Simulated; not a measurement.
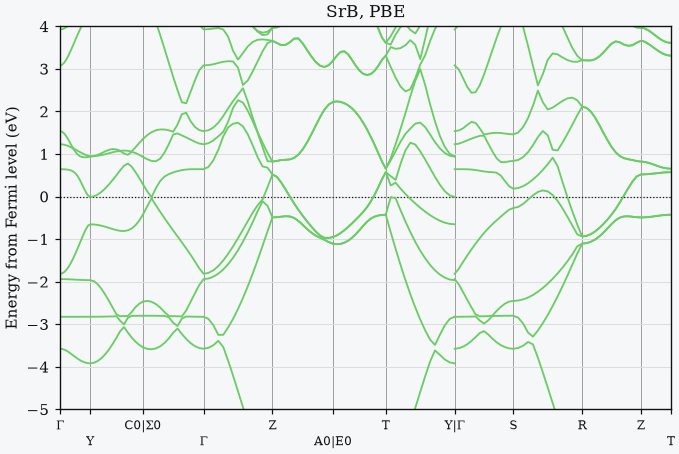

Band structure. Energies are counted from the Fermi level.

Input of the run:

```
crystal:
  lattice:
    - [1.9772189071, -7.4326487821, 0.0]
    - [1.9772189071, 7.4326487821, 0.0]
    - [0.0, 0.0, 3.2535107275]
  atoms:
    - { symbol: Sr, position: [0.1246936841, 0.8753063159, 0.75] }
    - { symbol: Sr, position: [0.8753063159, 0.1246936841, 0.25] }
    - { symbol: B, position: [0.4897136881, 0.5102863119, 0.75] }
    - { symbol: B, position: [0.5102863119, 0.4897136881, 0.25] }
basis:
  ecutwfc: 420
kpoints:
  mp_grid: { grid: [12, 12, 14] }
  band_path:
    path:
      - [[0.0, 0.0, 0.0], [-0.5, 0.5, 0.0], [-0.2676914, 0.7323086, 0.0]]
      - [[0.2676914, 0.2676914, 0.0], [0.0, 0.0, 0.0], [0.0, 0.0, 0.5], [0.2676914, 0.2676914, 0.5]]
      - [[-0.2676914, 0.7323086, 0.5], [-0.5, 0.5, 0.5], [-0.5, 0.5, 0.0]]
      - [[0.0, 0.0, 0.0], [0.0, 0.5, 0.0], [0.0, 0.5, 0.5], [0.0, 0.0, 0.5], [-0.5, 0.5, 0.5]]
    npoints: 14
hamiltonian:
  xc: pbe
scf:
  occupations: { method: gaussian, width: 0.1 }
  n_extra_bands: 10
output:
  forces: true
  stress: true
  eigenvalues: true
  populations: true
  dos: { projected: true, de: 0.02, nscf_kmesh: { grid: [15, 15, 17] } }
  bader: true
  write_density: true
  write_potential: true
  elf: true
  volumetric_format: npy
```

Run as:
```bash
dft run input.yaml --threads 1 --pin off --max-ram 2048MiB --backend cpu --events-out ev --progress --plain --runs-dir out
```

Question: Metal, semiconductor or insulator?

Answer: A metal: bands cross the Fermi level along this path.

Question: Which levels at Γ lie nearest to the Fermi level?

Answer: At Γ the nearest levels lie 1.82 eV below and 0.64 eV above the Fermi level.

The structure is an invented one, so it need not be a known or stable phase.

Cost: the PBE single point behind this (4 atoms in its input) took 1.9 min of wall time on one thread of Intel Xeon Platinum 8375C (Ice Lake), with a peak memory of 1.1 GiB. The host was shared, so the time is rough. The program was a development build.
